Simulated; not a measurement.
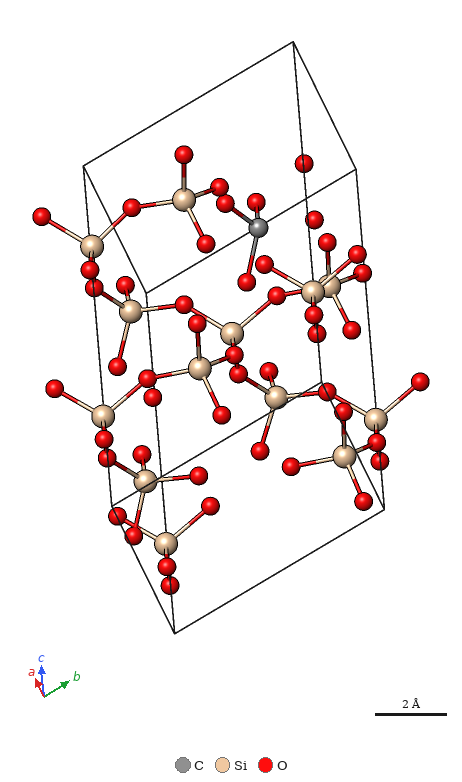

**Figure 1.** The structure as given in the input (ball-and-stick view of the cell of the calculation, seen at an oblique angle; bonded neighbours outside the cell are drawn too). An atom can appear more than once, as a periodic image.

## Geometry relaxation, with input and output: Si10CO24 (charge +2) (part 1 of 4)

Si10CO24 (defect cell, 35 atoms in the cell, total charge +2), computed with DFT PBE, scalar-relativistic, plane waves, PAW, PAW set soft_1, no spin polarisation.

The structure derives from an entry of the Crystallography Open Database. It belongs to a series of runs on one base structure; here: end point A relaxed.

The input
```yaml
crystal:
  lattice:
    - [-2.4585, 4.258247, 5.41]
    - [4.917, 0.0, 5.41]
    - [4.917, 8.516494, 0.0]
  atoms:
    - { symbol: C, position: [0.1034292, 0.5590956, 0.9497655] }
    - { symbol: Si, position: [0.3928011, 0.9317774, 0.0338795] }
    - { symbol: Si, position: [-0.001239, -0.0051747, 0.2662652] }
    - { symbol: O, position: [0.3100069, 0.467079, 0.977444] }
    - { symbol: O, position: [0.1878272, 0.0350549, 0.1138044] }
    - { symbol: O, position: [0.9365027, 0.5192291, 0.1020246] }
    - { symbol: O, position: [0.5769753, 0.3065706, 0.1358289] }
    - { symbol: O, position: [0.9259172, 0.1935091, 0.33217] }
    - { symbol: O, position: [0.5631556, 0.9848592, 0.0818696] }
    - { symbol: Si, position: [0.1001205, 0.5755618, 0.4466487] }
    - { symbol: Si, position: [0.3986209, 0.9287624, 0.5331522] }
    - { symbol: Si, position: [-0.007701, 0.0073522, 0.7632368] }
    - { symbol: O, position: [0.3245444, 0.4656701, 0.471921] }
    - { symbol: O, position: [0.1768766, 0.0323828, 0.6161261] }
    - { symbol: O, position: [0.9386409, 0.5131329, 0.6063367] }
    - { symbol: O, position: [0.5762406, 0.3045998, 0.6398403] }
    - { symbol: O, position: [0.9279002, 0.1872564, 0.8358558] }
    - { symbol: O, position: [0.5691951, 0.9769147, 0.5798391] }
    - { symbol: Si, position: [0.5860009, 0.0645463, 0.2050452] }
    - { symbol: Si, position: [0.8947649, 0.4271593, 0.2887217] }
    - { symbol: Si, position: [0.5050627, 0.494718, 0.5116041] }
    - { symbol: O, position: [0.8174738, 0.9542911, 0.2268525] }
    - { symbol: O, position: [0.6743621, 0.5368455, 0.370508] }
    - { symbol: O, position: [0.4345208, 0.0226803, 0.3557837] }
    - { symbol: O, position: [0.0774601, 0.803499, 0.3880607] }
    - { symbol: O, position: [0.4318861, 0.6950941, 0.5774086] }
    - { symbol: O, position: [0.0714922, 0.4741486, 0.3367171] }
    - { symbol: Si, position: [0.5982217, 0.0652011, 0.6991339] }
    - { symbol: Si, position: [0.9103737, 0.4233806, 0.7793909] }
    - { symbol: O, position: [0.8234314, 0.9616895, 0.7217003] }
    - { symbol: O, position: [0.6773556, 0.5338524, 0.8630671] }
    - { symbol: O, position: [0.434295, 0.0114933, 0.8568897] }
    - { symbol: O, position: [0.0696903, 0.8082973, 0.8947211] }
    - { symbol: O, position: [0.428018, 0.6939896, 0.0771331] }
    - { symbol: O, position: [0.0700265, 0.4775757, 0.8322023] }
total_charge: 2
basis:
  ecutwfc: 420.0
kpoints:
  mp_grid: { grid: [2, 2, 1] }
hamiltonian:
  xc: pbe
  pseudopotentials: { kind: paw, paw: { folder: soft_1 } }
scf:
  occupations: { method: gaussian, width: 0.05 }
  lower_state_search: "off"
relax:
  f_tol: 0.03
  max_steps: 60
  adjacent_minimum: "off"
```

Run on 2 threads of Intel Xeon @ 2.90GHz (Ice Lake), 192 GiB of memory available, shared host.

Launch command:
```bash
dft run input.yaml --threads 2 --pin off --max-ram 5120MiB --backend cpu --events-out ev --progress --plain --runs-dir out
```

Output
```
Engine: dft, x86_64-unknown-linux-gnu
Pseudopotentials: kind: paw
Pseudopotential: C, paw, valence charge 4, recommended cutoff 420 eV (normal), [file]
Pseudopotential: Si, paw, valence charge 4, recommended cutoff 420 eV (normal), [file]
Pseudopotential: O, paw, valence charge 6, recommended cutoff 420 eV (normal), [file]
Functional definition: PBE
  parameter kappa = 0.804
  parameter beta = 0.06672455060314922
  exchange = pbe_x(kappa = kappa, mu = beta*pi^2/3)
  correlation = pbe_c(beta = beta)
Crystal: 35 atoms, lattice volume = 453.094 Å³
Basis set: ecut = 420 eV, 8867 PW (Γ), exchange–correlation on 100×100×144 points (8 copies of the dense FFT grid, shifted against one another)
Bands: 128, of which v1, the nominal top of the filled ones, is band 93 counted from 1 (92 counted from 0)
Symmetry: 1 space group operations
Space group: P1 (ITA 1), of the structure as read, at distance tolerance 7.7e-5 Å
k-points: 4
Non-local potential: C, projectors of the file, l = 0: 2, l = 1: 2, l = 2: 1
Non-local potential: Si, projectors of the file, l = 0: 2, l = 1: 2, l = 2: 1
Non-local potential: O, projectors of the file, l = 0: 2, l = 1: 2, l = 2: 1
PAW form: soft (Blöchl's): semilocal exchange-correlation on the pseudo side does not see the compensation charge
PAW one-centre angular grid: C, 110 points (default); XC on 64 Gauss nodes
PAW one-centre angular grid: Si, 110 points (default); XC on 64 Gauss nodes
PAW one-centre angular grid: O, 110 points (default); XC on 64 Gauss nodes
Initial density: superposition of atomic densities (chi_scale 0.1, normalization cell, long waves kept (reshape's long-wave potential 0.49 eV rms))
Initial wavefunctions: pseudopotential atomic-orbital guess
Functional: x = pbe(κ = 0.804, μ = 0.2195149727645171), c = pbe(β = 0.06672455060314922)
SCF iter   1: F=—  HF=-20276.882240 eV  |F-HF|=—  |Δ(HF+E_count)|=         —  Δρ=1.80e-1  dr2=1.70e2  ethr=3.10e-3  ⟨swp⟩=6.0  Hψ=2288  notcnv=0  defer=68
preconditioner: auto → LDOS  [insulator: Δε(μ)=0.091 eV  Ē_g=17.175 eV  σ=0.050 eV  W_gap=0.78  n_scr=102 (ndim 8)  ℏωp=23.8 eV  f_vac=0.022  D(μ)=9.88/eV (n_scr^D=60)  ε∞_Penn≈2.9  β→1.0]
SCF iter   2: F=—  HF=-20354.748140 eV  |F-HF|=—  |Δ(HF+E_count)|=    7.79e1  Δρ=3.52e-1  dr2=7.80e2  ethr=3.10e-3  ⟨swp⟩=5.8  Hψ=1666  notcnv=0  defer=112  recentre
SCF iter   3: F=—  HF=-20263.463575 eV  |F-HF|=—  |Δ(HF+E_count)|=    9.13e1  Δρ=1.36e-1  dr2=1.23e2  ethr=3.10e-3  ⟨swp⟩=4.0  Hψ=1380  notcnv=0  defer=110
SCF iter   4: F=—  HF=-20256.017328 eV  |F-HF|=—  |Δ(HF+E_count)|=    7.45e0  Δρ=1.17e-1  dr2=1.05e2  ethr=3.10e-3  ⟨swp⟩=3.2  Hψ=943  notcnv=0  defer=118
SCF iter   5: F=—  HF=-20250.949798 eV  |F-HF|=—  |Δ(HF+E_count)|=    5.07e0  Δρ=9.18e-2  dr2=5.76e1  ethr=3.10e-3  ⟨swp⟩=2.5  Hψ=925  notcnv=0  defer=113
SCF iter   6: F=—  HF=-20247.271820 eV  |F-HF|=—  |Δ(HF+E_count)|=    3.68e0  Δρ=7.30e-2  dr2=3.78e1  ethr=3.10e-3  ⟨swp⟩=2.2  Hψ=739  notcnv=0  defer=110
SCF iter   7: F=—  HF=-20245.814317 eV  |F-HF|=—  |Δ(HF+E_count)|=    1.46e0  Δρ=4.16e-2  dr2=1.20e1  ethr=3.10e-3  ⟨swp⟩=2.2  Hψ=618  notcnv=0  defer=111
SCF iter   8: F=—  HF=-20246.412644 eV  |F-HF|=—  |Δ(HF+E_count)|=   5.98e-1  Δρ=5.97e-2  dr2=2.80e1  ethr=3.10e-3  ⟨swp⟩=2.8  Hψ=638  notcnv=0  defer=105  recentre
SCF iter   9: F=—  HF=-20246.111174 eV  |F-HF|=—  |Δ(HF+E_count)|=   3.01e-1  Δρ=6.14e-2  dr2=2.60e1  ethr=3.10e-3  ⟨swp⟩=2.2  Hψ=628  notcnv=0  defer=105
SCF iter  10: F=—  HF=-20245.479272 eV  |F-HF|=—  |Δ(HF+E_count)|=   6.32e-1  Δρ=2.98e-2  dr2=6.28e0  ethr=3.10e-3  ⟨swp⟩=2.5  Hψ=593  notcnv=0  defer=105
SCF iter  11: F=—  HF=-20245.455098 eV  |F-HF|=—  |Δ(HF+E_count)|=   2.42e-2  Δρ=2.57e-2  dr2=4.56e0  ethr=3.10e-3  ⟨swp⟩=1.0  Hψ=545  notcnv=0  defer=105
SCF iter  12: F=—  HF=-20245.359160 eV  |F-HF|=—  |Δ(HF+E_count)|=   9.59e-2  Δρ=1.95e-2  dr2=2.49e0  ethr=2.45e-3  ⟨swp⟩=1.0  Hψ=454  notcnv=0  defer=105
SCF iter  13: F=—  HF=-20245.335166 eV  |F-HF|=—  |Δ(HF+E_count)|=   2.40e-2  Δρ=1.61e-2  dr2=1.74e0  ethr=1.34e-3  ⟨swp⟩=1.0  Hψ=407  notcnv=0  defer=105
SCF iter  14: F=—  HF=-20245.283925 eV  |F-HF|=—  |Δ(HF+E_count)|=   5.12e-2  Δρ=6.94e-3  dr2=2.95e-1  ethr=9.35e-4  ⟨swp⟩=1.2  Hψ=456  notcnv=0  defer=105
SCF iter  15: F=—  HF=-20245.276888 eV  |F-HF|=—  |Δ(HF+E_count)|=   7.04e-3  Δρ=3.48e-3  dr2=7.01e-2  ethr=1.59e-4  ⟨swp⟩=1.8  Hψ=506  notcnv=0  defer=105
SCF iter  16: F=—  HF=-20245.274567 eV  |F-HF|=—  |Δ(HF+E_count)|=   2.32e-3  Δρ=2.58e-3  dr2=3.47e-2  ethr=3.77e-5  ⟨swp⟩=1.0  Hψ=407  notcnv=0  defer=105
SCF iter  17: F=—  HF=-20245.273586 eV  |F-HF|=—  |Δ(HF+E_count)|=   9.81e-4  Δρ=1.70e-3  dr2=1.50e-2  ethr=1.86e-5  ⟨swp⟩=1.0  Hψ=407  notcnv=0  defer=105
SCF iter  18: F=—  HF=-20245.272466 eV  |F-HF|=—  |Δ(HF+E_count)|=   1.12e-3  Δρ=1.01e-3  dr2=5.72e-3  ethr=8.05e-6  ⟨swp⟩=1.0  Hψ=434  notcnv=0  defer=105
SCF iter  19: F=—  HF=-20245.272294 eV  |F-HF|=—  |Δ(HF+E_count)|=   1.72e-4  Δρ=9.73e-4  dr2=5.49e-3  ethr=3.08e-6  ⟨swp⟩=1.0  Hψ=407  notcnv=0  defer=105
SCF iter  20: F=—  HF=-20245.272144 eV  |F-HF|=—  |Δ(HF+E_count)|=   1.50e-4  Δρ=4.81e-4  dr2=1.25e-3  ethr=2.95e-6  ⟨swp⟩=1.0  Hψ=407  notcnv=0  defer=105
SCF iter  21: F=—  HF=-20245.272110 eV  |F-HF|=—  |Δ(HF+E_count)|=   3.39e-5  Δρ=3.22e-4  dr2=5.18e-4  ethr=6.74e-7  ⟨swp⟩=1.0  Hψ=407  notcnv=0  defer=105
SCF iter  22: F=—  HF=-20245.272081 eV  |F-HF|=—  |Δ(HF+E_count)|=   2.92e-5  Δρ=1.62e-4  dr2=1.34e-4  ethr=2.78e-7  ⟨swp⟩=1.2  Hψ=408  notcnv=0  defer=105
SCF iter  23: F=—  HF=-20245.272079 eV  |F-HF|=—  |Δ(HF+E_count)|=   2.09e-6  Δρ=8.93e-5  dr2=4.57e-5  ethr=7.20e-8  ⟨swp⟩=1.5  Hψ=430  notcnv=0  defer=105
SCF iter  24: F=—  HF=-20245.272079 eV  |F-HF|=—  |Δ(HF+E_count)|=   5.82e-7  Δρ=6.60e-5  dr2=2.51e-5  ethr=2.46e-8  ⟨swp⟩=1.2  Hψ=411  notcnv=0  defer=105
SCF iter  25: F=-20245.272063 eV  HF=-20245.272078 eV  |F-HF|=1.54e-5  |Δ(HF+E_count)|=   1.04e-6  Δρ=5.39e-5  dr2=1.77e-5  ethr=1.21e-8  ⟨swp⟩=4.0  Hψ=1435  notcnv=0
SCF 1 converged in 25 iterations: F = -20245.272063 eV  dr2 = 1.77e-5
  greatest PAW one-centre occupation: 0.886 electrons in one spin orbital (limit 2), on the O atom at site 3 (counted from 0), in its partial waves of l = 0
relax step   1: F+E_penalty+E_count = -20245.27206296 eV  Δ(F+E_penalty+E_count) = +0.000e0 eV  max|allowed force component| = 4.443e0 eV/Å  Δτ_max = 0.0000 Å  (25 SCF iters, dr2 threshold 2.25e-5 eV, accepted)
Initial density: handed on by an earlier stage of this run
Initial wavefunctions: those handed on with the density
SCF iter   1: F=—  HF=-20248.591238 eV  |F-HF|=—  |Δ(HF+E_count)|=         —  Δρ=4.43e-2  dr2=1.10e1  ethr=3.10e-3  ⟨swp⟩=4.2  Hψ=1268  notcnv=0  defer=107
preconditioner: auto → LDOS  [metal: Δε(μ)=0.018 eV  Ē_g=15.980 eV  σ=0.050 eV  W_gap=0.20  n_scr=102 (ndim 8)  ℏωp=23.8 eV  f_vac=0.134  D(μ)=29.56/eV (n_scr^D=304)  β→1.0]
[...]
  greatest PAW one-centre occupation: 0.885 electrons in one spin orbital (limit 2), on the O atom at site 3 (counted from 0), in its partial waves of l = 0
relax step   2: F+E_penalty+E_count = -20248.05476692 eV  Δ(F+E_penalty+E_count) = -2.783e0 eV  max|allowed force component| = 2.566e0 eV/Å  Δτ_max = 0.1947 Å  (13 SCF iters, dr2 threshold 1.00e-4 eV, accepted)
preconditioner: auto → LDOS  [insulator: Δε(μ)=0.090 eV  Ē_g=16.059 eV  σ=0.050 eV  W_gap=0.80  n_scr=102 (ndim 8)  ℏωp=23.8 eV  f_vac=0.138  D(μ)=10.69/eV (n_scr^D=68)  ε∞_Penn≈3.2  β→1.0]
relax step   3: F+E_penalty+E_count = -20249.30660783 eV  Δ(F+E_penalty+E_count) = -1.252e0 eV  max|allowed force component| = 1.394e0 eV/Å  Δτ_max = 0.2000 Å  (11 SCF iters, dr2 threshold 1.00e-4 eV, accepted)
preconditioner: auto → LDOS  [insulator: Δε(μ)=0.117 eV  Ē_g=16.091 eV  σ=0.050 eV  W_gap=0.90  n_scr=102 (ndim 8)  ℏωp=23.8 eV  f_vac=0.141  D(μ)=5.63/eV (n_scr^D=28)  ε∞_Penn≈3.2  β→1.0]
  greatest PAW one-centre occupation: 0.888 electrons in one spin orbital (limit 2), on the O atom at site 3 (counted from 0), in its partial waves of l = 0
relax step   4: F+E_penalty+E_count = -20249.96113898 eV  Δ(F+E_penalty+E_count) = -6.545e-1 eV  max|allowed force component| = 1.441e0 eV/Å  Δτ_max = 0.1935 Å  (11 SCF iters, dr2 threshold 1.00e-4 eV, accepted)
preconditioner: auto → LDOS  [insulator: Δε(μ)=0.054 eV  Ē_g=16.043 eV  σ=0.050 eV  W_gap=0.56  n_scr=102 (ndim 8)  ℏωp=23.8 eV  f_vac=0.143  D(μ)=16.16/eV (n_scr^D=116)  ε∞_Penn≈3.2  β→1.0]
relax step   5: F+E_penalty+E_count = -20250.49514339 eV  Δ(F+E_penalty+E_count) = -5.340e-1 eV  max|allowed force component| = 1.640e0 eV/Å  Δτ_max = 0.2000 Å  (11 SCF iters, dr2 threshold 1.00e-4 eV, accepted)
preconditioner: auto → LDOS  [metal: Δε(μ)=0.036 eV  Ē_g=16.100 eV  σ=0.050 eV  W_gap=0.35  n_scr=102 (ndim 8)  ℏωp=23.8 eV  f_vac=0.145  D(μ)=20.39/eV (n_scr^D=190)  β→1.0]
  greatest PAW one-centre occupation: 0.887 electrons in one spin orbital (limit 2), on the O atom at site 3 (counted from 0), in its partial waves of l = 0
relax step   6: F+E_penalty+E_count = -20251.22749548 eV  Δ(F+E_penalty+E_count) = -7.324e-1 eV  max|allowed force component| = 1.858e0 eV/Å  Δτ_max = 0.1973 Å  (13 SCF iters, dr2 threshold 1.00e-4 eV, accepted)
preconditioner: auto → LDOS  [metal: Δε(μ)=0.021 eV  Ē_g=16.066 eV  σ=0.050 eV  W_gap=0.23  n_scr=102 (ndim 8)  ℏωp=23.8 eV  f_vac=0.146  D(μ)=21.27/eV (n_scr^D=194)  β→1.0]
relax step   7: F+E_penalty+E_count = -20251.64820571 eV  Δ(F+E_penalty+E_count) = -4.207e-1 eV  max|allowed force component| = 1.364e0 eV/Å  Δτ_max = 0.0969 Å  (13 SCF iters, dr2 threshold 1.00e-4 eV, accepted)
preconditioner: auto → LDOS  [insulator: Δε(μ)=0.125 eV  Ē_g=16.208 eV  σ=0.050 eV  W_gap=0.92  n_scr=102 (ndim 8)  ℏωp=23.8 eV  f_vac=0.150  D(μ)=4.45/eV (n_scr^D=18)  ε∞_Penn≈3.2  β→1.0]
  greatest PAW one-centre occupation: 0.880 electrons in one spin orbital (limit 2), on the O atom at site 3 (counted from 0), in its partial waves of l = 0
relax step   8: F+E_penalty+E_count = -20252.13166302 eV  Δ(F+E_penalty+E_count) = -4.835e-1 eV  max|allowed force component| = 3.849e0 eV/Å  Δτ_max = 0.1951 Å  (21 SCF iters, dr2 threshold 1.00e-4 eV, accepted)
preconditioner: auto → Resta (q_TF=auto, 2.352 Å⁻¹)  ε∞=3.1  [insulator: Δε(μ)=0.441 eV  Ē_g=16.279 eV  σ=0.050 eV  W_gap=1.00  n_scr=102 (ndim 8)  ℏωp=23.8 eV  f_vac=0.153  D(μ)=0.00/eV (n_scr^D=0)  ε∞_Penn≈3.1]
  greatest PAW one-centre occupation: 0.873 electrons in one spin orbital (limit 2), on the O atom at site 3 (counted from 0), in its partial waves of l = 0
relax step   9: F+E_penalty+E_count = -20252.52666374 eV  Δ(F+E_penalty+E_count) = -3.950e-1 eV  max|allowed force component| = 2.823e0 eV/Å  Δτ_max = 0.1948 Å  (15 SCF iters, dr2 threshold 1.00e-4 eV, accepted)
preconditioner: auto → LDOS  [insulator: Δε(μ)=0.059 eV  Ē_g=16.198 eV  σ=0.050 eV  W_gap=0.59  n_scr=102 (ndim 8)  ℏωp=23.8 eV  f_vac=0.154  D(μ)=13.83/eV (n_scr^D=102)  ε∞_Penn≈3.2  β→1.0]
  greatest PAW one-centre occupation: 0.882 electrons in one spin orbital (limit 2), on the O atom at site 3 (counted from 0), in its partial waves of l = 0
relax step  10: F+E_penalty+E_count = -20253.19754640 eV  Δ(F+E_penalty+E_count) = -6.709e-1 eV  max|allowed force component| = 1.463e0 eV/Å  Δτ_max = 0.2000 Å  (15 SCF iters, dr2 threshold 1.00e-4 eV, accepted)
preconditioner: auto → LDOS  [insulator: Δε(μ)=0.116 eV  Ē_g=16.260 eV  σ=0.050 eV  W_gap=0.89  n_scr=102 (ndim 8)  ℏωp=23.8 eV  f_vac=0.153  D(μ)=5.81/eV (n_scr^D=28)  ε∞_Penn≈3.1  β→1.0]
preconditioner: auto → Resta (q_TF=auto, 2.352 Å⁻¹)  ε∞=3.1  [insulator: Δε(μ)=0.336 eV  Ē_g=16.262 eV  σ=0.050 eV  W_gap=1.00  n_scr=102 (ndim 8)  ℏωp=23.8 eV  f_vac=0.154  D(μ)=0.00/eV (n_scr^D=0)  ε∞_Penn≈3.1  β→0.5]
  greatest PAW one-centre occupation: 0.883 electrons in one spin orbital (limit 2), on the O atom at site 3 (counted from 0), in its partial waves of l = 0
relax step  11: F+E_penalty+E_count = -20253.64535443 eV  Δ(F+E_penalty+E_count) = -4.478e-1 eV  max|allowed force component| = 1.660e0 eV/Å  Δτ_max = 0.1566 Å  (13 SCF iters, dr2 threshold 1.00e-4 eV, accepted)
preconditioner: auto → Resta (q_TF=auto, 2.352 Å⁻¹)  ε∞=3.1  [insulator: Δε(μ)=0.217 eV  Ē_g=16.359 eV  σ=0.050 eV  W_gap=1.00  n_scr=102 (ndim 8)  ℏωp=23.8 eV  f_vac=0.154  D(μ)=0.23/eV (n_scr^D=0)  ε∞_Penn≈3.1]
  greatest PAW one-centre occupation: 0.884 electrons in one spin orbital (limit 2), on the O atom at site 3 (counted from 0), in its partial waves of l = 0
relax step  12: F+E_penalty+E_count = -20254.10751547 eV  Δ(F+E_penalty+E_count) = -4.622e-1 eV  max|allowed force component| = 1.587e0 eV/Å  Δτ_max = 0.1949 Å  (12 SCF iters, dr2 threshold 1.00e-4 eV, accepted)
preconditioner: auto → Resta (q_TF=auto, 2.352 Å⁻¹)  ε∞=3.1  [insulator: Δε(μ)=0.326 eV  Ē_g=16.402 eV  σ=0.050 eV  W_gap=1.00  n_scr=102 (ndim 8)  ℏωp=23.8 eV  f_vac=0.154  D(μ)=0.00/eV (n_scr^D=0)  ε∞_Penn≈3.1]
relax step  13: F+E_penalty+E_count = -20254.57212870 eV  Δ(F+E_penalty+E_count) = -4.646e-1 eV  max|allowed force component| = 9.682e-1 eV/Å  Δτ_max = 0.1955 Å  (14 SCF iters, dr2 threshold 1.00e-4 eV, accepted)
preconditioner: auto → Resta (q_TF=auto, 2.352 Å⁻¹)  ε∞=3.1  [insulator: Δε(μ)=0.373 eV  Ē_g=16.395 eV  σ=0.050 eV  W_gap=1.00  n_scr=102 (ndim 8)  ℏωp=23.8 eV  f_vac=0.153  D(μ)=0.00/eV (n_scr^D=0)  ε∞_Penn≈3.1]
relax step  14: F+E_penalty+E_count = -20254.74537680 eV  Δ(F+E_penalty+E_count) = -1.732e-1 eV  max|allowed force component| = 2.149e0 eV/Å  Δτ_max = 0.1951 Å  (14 SCF iters, dr2 threshold 1.00e-4 eV, accepted)
preconditioner: auto → Resta (q_TF=auto, 2.352 Å⁻¹)  ε∞=3.1  [insulator: Δε(μ)=0.334 eV  Ē_g=16.389 eV  σ=0.050 eV  W_gap=1.00  n_scr=102 (ndim 8)  ℏωp=23.8 eV  f_vac=0.151  D(μ)=0.00/eV (n_scr^D=0)  ε∞_Penn≈3.1]
relax step  15: F+E_penalty+E_count = -20254.96266338 eV  Δ(F+E_penalty+E_count) = -2.173e-1 eV  max|allowed force component| = 1.193e0 eV/Å  Δτ_max = 0.2000 Å  (12 SCF iters, dr2 threshold 1.00e-4 eV, accepted)
preconditioner: auto → Resta (q_TF=auto, 2.352 Å⁻¹)  ε∞=3.1  [insulator: Δε(μ)=0.402 eV  Ē_g=16.355 eV  σ=0.050 eV  W_gap=1.00  n_scr=102 (ndim 8)  ℏωp=23.8 eV  f_vac=0.150  D(μ)=0.00/eV (n_scr^D=0)  ε∞_Penn≈3.1]
relax step  16: F+E_penalty+E_count = -20255.15698022 eV  Δ(F+E_penalty+E_count) = -1.943e-1 eV  max|allowed force component| = 4.849e-1 eV/Å  Δτ_max = 0.1955 Å  (9 SCF iters, dr2 threshold 1.00e-4 eV, accepted)
preconditioner: auto → Resta (q_TF=auto, 2.352 Å⁻¹)  ε∞=3.1  [insulator: Δε(μ)=0.666 eV  Ē_g=16.352 eV  σ=0.050 eV  W_gap=1.00  n_scr=102 (ndim 8)  ℏωp=23.8 eV  f_vac=0.149  D(μ)=0.00/eV (n_scr^D=0)  ε∞_Penn≈3.1]
```

Time and hardware: the PBE relaxation behind this (35 atoms in its input) took 5.3 min of wall time on 2 threads of Intel Xeon Platinum 8375C (Ice Lake). The machine was shared, so the time is rough. The program was a development build.
